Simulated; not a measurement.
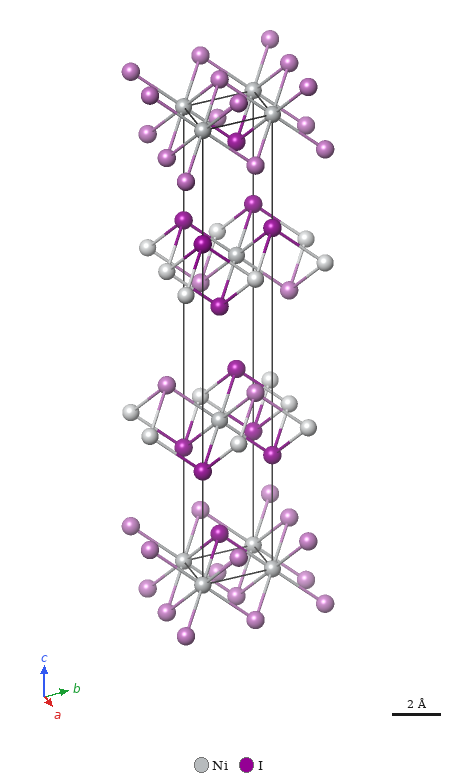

**Figure 1.** The input geometry (ball-and-stick view of the cell 3 times as large as that of the calculation, set on its symmetry axes, seen slightly off an axis; neighbours outside the cell are drawn fainter). An atom can appear more than once, as a periodic image. Near neighbours in the periodic cell (some may lie outside the picture): Ni has 6 I at 2.78 Å; I has 3 Ni at 2.78 Å.

# Geometry relaxation of NiI2 (part 1 of 2)

The run: geometry relaxation of NiI2 (3 atoms in the cell). Method and program: DFT PBE+U, scalar-relativistic, plane waves, PAW, Ueff = 6.2 eV on Ni d, spin-polarised.

The structure derives from an entry of the Crystallography Open Database. Figures and captions count atoms from 1; the log counts them from 0 in places.

## Input file
```yaml
crystal:
  lattice:
    - [1.9475001081, 1.1243897117, 6.5433295978]
    - [-1.9475001081, 1.1243897117, 6.5433295978]
    - [0.0, -2.2487794233, 6.5433295978]
  atoms:
    - { symbol: Ni, position: [0.0, 0.0, 0.0], spin: 1.7 }
    - { symbol: I, position: [0.25, 0.25, 0.25] }
    - { symbol: I, position: [0.75, 0.75, 0.75] }
basis:
  ecutwfc: 420
  ecutrho_ratio: 4
kpoints:
  mp_grid: { grid: [8, 8, 8] }
hamiltonian:
  xc: pbe
  hubbard: { sites: [{ species: Ni, l: d, u_eff: 6.2 }] }
scf:
  occupations: { method: gaussian, width: 0.05 }
  lower_state_search: "off"
output:
  forces: true
  stress: true
  eigenvalues: true
  populations: true
magnetization:
  spin_polarized: true
relax:
  f_tol: 0.02
  max_steps: 40
  cell: { stress_tol: 0.2, fix: [volume] }
checkpoint:
  read: start.run
  write: ck
  compress: false
  write_wavefunctions: false
  write_every: 100000
```

Run on 4 threads of Arm Neoverse V2, 24 GiB of memory available, shared host.

Launch command:
```bash
dft run input.yaml --threads 4 --pin off --max-ram 9216MiB --backend cpu --events-out ev --progress --plain --runs-dir out
```

## What the program printed
```
Warning: checkpoint.read: spin seed differs: saved f585175c40f3…, current 34d65e9a2540…; the loaded state replaces the seed-built initial guess (but the starting_ns of a DFT+U solve that opens without the state's occupation matrices), so the run may converge into the producing seed's basin, or, where the symmetry group that follows from this deck's starting moments and starting_ns does not hold the saved magnetisation, lose that magnetisation at its first build. Where atoms have moved since the state was saved, this difference can also decide whether moments are moved with them. A self-consistent run of this deck without the state starts from its starting moments and, under a DFT+U term, its starting_ns
basis.fft_grid_basis auto: the FFT boxes are laid along the combinations [[1, 0, -1], [0, 1, -1], [0, 0, 1]] of the cell's own vectors, 3.895, 3.895 and 6.919 Å long. The dense box has 27×27×48 points. Along the cell's own vectors, as sized, it would have 48×48×48, 3.16 times as many. Of the 12 symmetry operations that the crystal satisfies within crystal.symmetry.tolerance (time reversal apart; of a slab, those that keep its plane) the dense box along the cell's own vectors carries 12, and the one as laid loses 8 of those. basis.fft_grid_basis: typed keeps the cell's own vectors: state it where this run's energies or levels are differenced outside the engine with another run's, or held beside a run that keeps those vectors.
Ni: projections on atomic orbitals take those of the free atom [Ne] 3s2 3p6 3d8 4s2, of charge +0.00 (hamiltonian.pseudopotentials.projection_atoms); the dataset's partial waves leave at most 1.6e-6 of an orbital's norm unspanned inside its sphere
I: projections on atomic orbitals take those of the free atom [Kr] 4d10 5s2 5p5, of charge +0.00 (hamiltonian.pseudopotentials.projection_atoms); the dataset's partial waves leave at most 9.4e-6 of an orbital's norm unspanned inside its sphere
Engine: dft, aarch64-unknown-linux-gnu
Pseudopotentials: kind: paw
Pseudopotential: Ni, paw, valence charge 18, recommended cutoff 420 eV (normal), Ni.paw
Pseudopotential: I, paw, valence charge 17, recommended cutoff 420 eV (normal), I.paw
Functional definition: PBE
  parameter kappa = 0.804
  parameter beta = 0.06672455060314922
  exchange = pbe_x(kappa = kappa, mu = beta*pi^2/3)
  correlation = pbe_c(beta = beta)
Crystal: 3 atoms, lattice volume = 85.969 Å³
Basis set: ecut = 420 eV, 1725 PW (Γ), FFT grids on a1−a3, a2−a3, a3, exchange–correlation on 54×54×96 points (8 copies of the dense FFT grid, shifted against one another)
Bands: 33, of which v1, the nominal top of the filled ones, is band 26 counted from 1 (25 counted from 0)
Symmetry: 12 space group operations
Space group: R-3m (ITA 166), of the structure as read, at distance tolerance 4.4e-5 Å
Magnetic group: BNS 166.97 (UNI 1327), of the structure as read, at distance tolerance 4.4e-5 Å
k-points: 65 of 512
Non-local potential: Ni, projectors of the file, l = 0: 3, l = 1: 2, l = 2: 3, l = 3: 1
Non-local potential: I, projectors of the file, l = 0: 2, l = 1: 2, l = 2: 2, l = 3: 2
PAW form: soft (Blöchl's): semilocal exchange-correlation on the pseudo side does not see the compensation charge
PAW one-centre angular grid: Ni, 590 points (default); XC on 64 Gauss nodes
PAW one-centre angular grid: I, 590 points (default); XC on 64 Gauss nodes
Initial density: read from a saved state, or passed on in memory by an earlier SCF of this step, an earlier step, the calling program or the single point that the run made first
Stability of the state it starts from, as read at its close in the collinear treatment: not read negative (Ritz values of 1 − χ₀K, real part plus size of imaginary part, from 0.46 to 0.92, by its mixing steps under the symmetry group of the SCF that read it); its run was given moments
Starting moments: Σ|m| = 1.7 μB on 1 of 3 sites; this step starts from the density that it was given
Initial wavefunctions: pseudopotential atomic-orbital guess
Functional: x = pbe(κ = 0.804, μ = 0.2195149727645171), c = pbe(β = 0.06672455060314922)
iter 1 solved again at ethr=4.84e-7 eV; its pass at ethr=3.10e-3 eV (dr2=2.52e-4 eV) is discarded
SCF iter   1: F=—  HF=-20864.272918 eV  |F-HF|=—  |Δ(HF+E_count)|=         —  Δρ=7.51e-6 (↑1.59e-6 ↓7.51e-6)  dr2=2.20e-8  dr2_m=1.09e-8  M=2.000 μB ∫|m|=2.045 μB  β_m=0.30  ethr=4.84e-7  ⟨swp⟩=3.0  Hψ=30893  notcnv=0
eigensolver tolerance schedule: the retry pair's looser diagonalisation over-reported the residual by 11421.64 of it (diagonalisation noise at an unbounded share of the residual, at the tolerance the schedule requests for it); recorded, not acted on — ethr = c·dr2/N_el stays at c = 1.0e-1
preconditioner: auto → Resta (q_TF=auto, 2.509 Å⁻¹)  ε∞=4.2  [insulator: Δε(μ)=1.081 eV  Ē_g=10.998 eV  σ=0.050 eV  W_gap=1.00  n_scr=28 (ndim 8)  ℏωp=19.6 eV  f_vac=0.062  D(μ)=0.00/eV (n_scr^D=0)  ε∞_Penn≈4.2]
spin=Collinear: Resta preconditioning applied to the charge; magnetization (m = ρ↑ − ρ↓) channel mixes plain (no charge-response kernel on spin).
SCF iter   2: F=—  HF=-20864.272918 eV  |F-HF|=—  |Δ(HF+E_count)|=   1.13e-8  Δρ=6.70e-6 (↑1.08e-6 ↓6.70e-6)  dr2=1.05e-8  dr2_m=8.94e-9  M=2.000 μB ∫|m|=2.045 μB  β_m=0.65  ethr=4.24e-11  ⟨swp⟩=8.3  Hψ=20589  notcnv=0
SCF iter   3: F=-20864.272919 eV  HF=-20864.272919 eV  |F-HF|=7.68e-9  |Δ(HF+E_count)|=   4.33e-8  Δρ=4.36e-6 (↑4.16e-7 ↓4.36e-6)  dr2=4.68e-9  dr2_m=3.75e-9  M=2.000 μB ∫|m|=2.045 μB  ethr=2.02e-11  ⟨swp⟩=1.9  Hψ=14400  notcnv=0
SCF 1 converged in 3 iterations: F = -20864.272919 eV  dr2 = 4.68e-9
  greatest PAW one-centre occupation: 1.002 electrons in one spin orbital (limit 2), on the Ni atom at site 0 (counted from 0), in its partial waves of l = 1
relax step   1: F+E_penalty+E_count = -20864.27291852 eV  Δ(F+E_penalty+E_count) = +0.000e0 eV  max|allowed force component| = 4.581e-1 eV/Å  Δτ_max = 0.0000 Å  P = +1.974 GPa  Ω = 85.969 Å³  fix = [volume]  reactions: volume +1.974 GPa  (3 SCF iters, dr2 threshold 1.00e-7 eV, accepted)
Basis set: ecut = 420 eV, 1701 PW (Γ), FFT grids on a1−a3, a2−a3, a3, exchange–correlation on 54×54×96 points (8 copies of the dense FFT grid, shifted against one another)
Initial density: handed on by an earlier stage of this run
Initial wavefunctions: those handed on with the density
iter 1 solved again at ethr=9.80e-5 eV; its pass at ethr=3.10e-3 eV (dr2=5.10e-2 eV) is discarded
SCF iter   1: F=—  HF=-20864.250824 eV  |F-HF|=—  |Δ(HF+E_count)|=         —  Δρ=5.58e-3 (↑3.43e-3 ↓5.58e-3)  dr2=5.08e-2  dr2_m=4.74e-3  M=2.000 μB ∫|m|=2.045 μB  β_m=0.30  ethr=9.80e-5  ⟨swp⟩=2.0  Hψ=24489  notcnv=0
preconditioner: auto → Resta (q_TF=auto, 2.509 Å⁻¹)  ε∞=4.1  [insulator: Δε(μ)=1.266 eV  Ē_g=11.217 eV  σ=0.050 eV  W_gap=1.00  n_scr=28 (ndim 8)  ℏωp=19.6 eV  f_vac=0.117  D(μ)=0.00/eV (n_scr^D=0)  ε∞_Penn≈4.1]
spin=Collinear: Resta preconditioning applied to the charge; magnetization (m = ρ↑ − ρ↓) channel mixes plain (no charge-response kernel on spin).
SCF iter   2: F=—  HF=-20864.245687 eV  |F-HF|=—  |Δ(HF+E_count)|=   5.14e-3  Δρ=3.71e-3 (↑2.56e-3 ↓3.71e-3)  dr2=2.26e-2  dr2_m=2.44e-3  M=2.000 μB ∫|m|=2.046 μB  β_m=0.58  ethr=9.77e-5  ⟨swp⟩=2.0  Hψ=5161  notcnv=0
SCF iter   3: F=—  HF=-20864.246286 eV  |F-HF|=—  |Δ(HF+E_count)|=   5.99e-4  Δρ=3.54e-3 (↑8.29e-4 ↓3.54e-3)  dr2=1.45e-2  dr2_m=1.65e-3  M=2.000 μB ∫|m|=2.049 μB  β_m=0.52  ethr=4.35e-5  ⟨swp⟩=2.1  Hψ=7553  notcnv=0
SCF iter   4: F=—  HF=-20864.244774 eV  |F-HF|=—  |Δ(HF+E_count)|=   1.51e-3  Δρ=6.68e-4 (↑5.97e-4 ↓6.68e-4)  dr2=6.33e-4  dr2_m=7.51e-5  M=2.000 μB ∫|m|=2.050 μB  β_m=0.64  ethr=2.79e-5  ⟨swp⟩=2.0  Hψ=6465  notcnv=0
SCF iter   5: F=—  HF=-20864.244985 eV  |F-HF|=—  |Δ(HF+E_count)|=   2.11e-4  Δρ=3.98e-4 (↑1.60e-4 ↓3.98e-4)  dr2=1.34e-4  dr2_m=2.22e-5  M=2.000 μB ∫|m|=2.051 μB  β_m=0.82  ethr=1.22e-6  ⟨swp⟩=2.4  Hψ=8667  notcnv=0
SCF iter   6: F=—  HF=-20864.245101 eV  |F-HF|=—  |Δ(HF+E_count)|=   1.16e-4  Δρ=2.02e-4 (↑3.15e-5 ↓2.02e-4)  dr2=1.78e-5  dr2_m=7.64e-6  M=2.000 μB ∫|m|=2.052 μB  β_m=0.91  ethr=2.57e-7  ⟨swp⟩=2.0  Hψ=6456  notcnv=0
SCF iter   7: F=—  HF=-20864.245137 eV  |F-HF|=—  |Δ(HF+E_count)|=   3.68e-5  Δρ=6.53e-5 (↑2.15e-5 ↓6.53e-5)  dr2=2.81e-6  dr2_m=6.62e-7  M=2.000 μB ∫|m|=2.052 μB  β_m=0.96  ethr=3.42e-8  ⟨swp⟩=2.0  Hψ=7326  notcnv=0
SCF iter   8: F=—  HF=-20864.245142 eV  |F-HF|=—  |Δ(HF+E_count)|=   4.16e-6  Δρ=4.87e-5 (↑1.94e-5 ↓4.87e-5)  dr2=2.55e-6  dr2_m=2.23e-7  M=2.000 μB ∫|m|=2.052 μB  β_m=0.98  ethr=5.40e-9  ⟨swp⟩=2.0  Hψ=7302  notcnv=0
SCF iter   9: F=-20864.245142 eV  HF=-20864.245142 eV  |F-HF|=3.45e-8  |Δ(HF+E_count)|=   9.32e-8  Δρ=9.10e-6 (↑3.46e-6 ↓9.10e-6)  dr2=1.33e-7  dr2_m=1.54e-8  M=2.000 μB ∫|m|=2.052 μB  ethr=5.77e-10  ⟨swp⟩=7.0  Hψ=22099  notcnv=0
SCF 2 converged in 9 iterations: F = -20864.245142 eV  dr2 = 1.33e-7
relax step   2: F+E_penalty+E_count = -20864.24514168 eV  Δ(F+E_penalty+E_count) = +2.778e-2 eV  max|allowed force component| = 7.090e-1 eV/Å  Δτ_max = 0.1399 Å  P = +4.675 GPa  Ω = 85.969 Å³  energy of the carried Pulay correction = +5.676e-18 eV  fix = [volume]  (9 SCF iters, dr2 threshold 3.00e-7 eV, rejected (line search))
iter 1 solved again at ethr=3.66e-5 eV; its pass at ethr=3.10e-3 eV (dr2=1.90e-2 eV) is discarded
SCF iter   1: F=—  HF=-20864.308891 eV  |F-HF|=—  |Δ(HF+E_count)|=         —  Δρ=3.56e-3 (↑2.47e-3 ↓3.56e-3)  dr2=2.20e-2  dr2_m=1.67e-3  M=2.000 μB ∫|m|=2.051 μB  β_m=0.30  ethr=3.66e-5  ⟨swp⟩=2.2  Hψ=24587  notcnv=0
preconditioner: auto → Resta (q_TF=auto, 2.509 Å⁻¹)  ε∞=4.2  [insulator: Δε(μ)=1.169 eV  Ē_g=11.021 eV  σ=0.050 eV  W_gap=1.00  n_scr=28 (ndim 8)  ℏωp=19.6 eV  f_vac=0.078  D(μ)=0.00/eV (n_scr^D=0)  ε∞_Penn≈4.2]
spin=Collinear: Resta preconditioning applied to the charge; magnetization (m = ρ↑ − ρ↓) channel mixes plain (no charge-response kernel on spin).
SCF iter   2: F=—  HF=-20864.306113 eV  |F-HF|=—  |Δ(HF+E_count)|=   2.78e-3  Δρ=2.41e-3 (↑1.65e-3 ↓2.41e-3)  dr2=9.11e-3  dr2_m=1.06e-3  M=2.000 μB ∫|m|=2.050 μB  β_m=0.59  ethr=3.66e-5  ⟨swp⟩=2.0  Hψ=5972  notcnv=0
SCF iter   3: F=—  HF=-20864.305861 eV  |F-HF|=—  |Δ(HF+E_count)|=   2.53e-4  Δρ=1.42e-3 (↑2.76e-4 ↓1.42e-3)  dr2=2.35e-3  dr2_m=3.60e-4  M=2.000 μB ∫|m|=2.049 μB  β_m=0.78  ethr=1.75e-5  ⟨swp⟩=2.0  Hψ=7716  notcnv=0
SCF iter   4: F=—  HF=-20864.306232 eV  |F-HF|=—  |Δ(HF+E_count)|=   3.71e-4  Δρ=1.38e-3 (↑7.33e-4 ↓1.38e-3)  dr2=2.53e-3  dr2_m=1.02e-4  M=2.000 μB ∫|m|=2.047 μB  β_m=0.62  ethr=4.52e-6  ⟨swp⟩=2.0  Hψ=8350  notcnv=0
SCF iter   5: F=—  HF=-20864.305941 eV  |F-HF|=—  |Δ(HF+E_count)|=   2.90e-4  Δρ=6.99e-4 (↑3.33e-4 ↓6.99e-4)  dr2=6.16e-4  dr2_m=3.30e-5  M=2.000 μB ∫|m|=2.047 μB  β_m=0.81  ethr=4.52e-6  ⟨swp⟩=2.0  Hψ=5139  notcnv=0
SCF iter   6: F=—  HF=-20864.305899 eV  |F-HF|=—  |Δ(HF+E_count)|=   4.23e-5  Δρ=2.40e-4 (↑1.02e-4 ↓2.40e-4)  dr2=6.36e-5  dr2_m=5.11e-6  M=2.000 μB ∫|m|=2.047 μB  β_m=0.91  ethr=1.18e-6  ⟨swp⟩=2.0  Hψ=4699  notcnv=0
SCF iter   7: F=—  HF=-20864.305905 eV  |F-HF|=—  |Δ(HF+E_count)|=   5.51e-6  Δρ=7.28e-5 (↑2.96e-5 ↓7.28e-5)  dr2=5.53e-6  dr2_m=5.63e-7  M=2.000 μB ∫|m|=2.047 μB  β_m=0.95  ethr=1.22e-7  ⟨swp⟩=2.0  Hψ=7391  notcnv=0
SCF iter   8: F=—  HF=-20864.305904 eV  |F-HF|=—  |Δ(HF+E_count)|=   7.19e-7  Δρ=1.29e-5 (↑4.18e-6 ↓1.29e-5)  dr2=1.18e-7  dr2_m=3.09e-8  M=2.000 μB ∫|m|=2.047 μB  β_m=0.98  ethr=1.06e-8  ⟨swp⟩=2.0  Hψ=5739  notcnv=0
SCF iter   9: F=—  HF=-20864.305904 eV  |F-HF|=—  |Δ(HF+E_count)|=   6.35e-7  Δρ=4.60e-6 (↑2.77e-6 ↓4.60e-6)  dr2=2.87e-8  dr2_m=4.98e-9  M=2.000 μB ∫|m|=2.047 μB  β_m=0.99  ethr=2.27e-10  ⟨swp⟩=2.0  Hψ=7636  notcnv=0
SCF iter  10: F=—  HF=-20864.305904 eV  |F-HF|=—  |Δ(HF+E_count)|=   3.35e-8  Δρ=7.40e-6 (↑1.96e-6 ↓7.40e-6)  dr2=6.19e-8  dr2_m=6.33e-9  M=2.000 μB ∫|m|=2.047 μB  β_m=0.95  ethr=5.52e-11  ⟨swp⟩=2.0  Hψ=7431  notcnv=0
SCF iter  11: F=—  HF=-20864.305904 eV  |F-HF|=—  |Δ(HF+E_count)|=   4.15e-9  Δρ=1.42e-6 (↑4.64e-7 ↓1.42e-6)  dr2=2.64e-9  dr2_m=2.43e-10  M=2.000 μB ∫|m|=2.047 μB  β_m=0.97  ethr=5.52e-11  ⟨swp⟩=2.0  Hψ=5326  notcnv=0
SCF iter  12: F=—  HF=-20864.305904 eV  |F-HF|=—  |Δ(HF+E_count)|=  8.73e-11  Δρ=7.07e-7 (↑2.61e-7 ↓7.07e-7)  dr2=5.81e-10  dr2_m=4.68e-11  M=2.000 μB ∫|m|=2.047 μB  β_m=0.85  ethr=5.07e-12  ⟨swp⟩=3.0  Hψ=7759  notcnv=0
SCF iter  13: F=-20864.305904 eV  HF=-20864.305904 eV  |F-HF|=2.18e-11  |Δ(HF+E_count)|=  6.55e-11  Δρ=2.20e-7 (↑6.15e-8 ↓2.20e-7)  dr2=5.46e-11  dr2_m=6.21e-12  M=2.000 μB ∫|m|=2.047 μB  ethr=1.00e-12  ⟨swp⟩=5.1  Hψ=15342  notcnv=0
SCF 3 converged in 13 iterations: F = -20864.305904 eV  dr2 = 5.46e-11
relax step   3: F+E_penalty+E_count = -20864.30590446 eV  Δ(F+E_penalty+E_count) = -3.299e-2 eV  max|allowed force component| = 1.875e-2 eV/Å  Δτ_max = 0.0523 Å  P = +2.836 GPa  Ω = 85.969 Å³  energy of the carried Pulay correction = -2.838e-18 eV  fix = [volume]  reactions: volume +2.836 GPa  (13 SCF iters, accepted)
Initial wavefunctions: pseudopotential atomic-orbital guess (no wavefunctions were taken with the density)
iter 1 solved again at ethr=4.66e-7 eV; its pass at ethr=3.10e-3 eV (dr2=2.43e-4 eV) is discarded
```
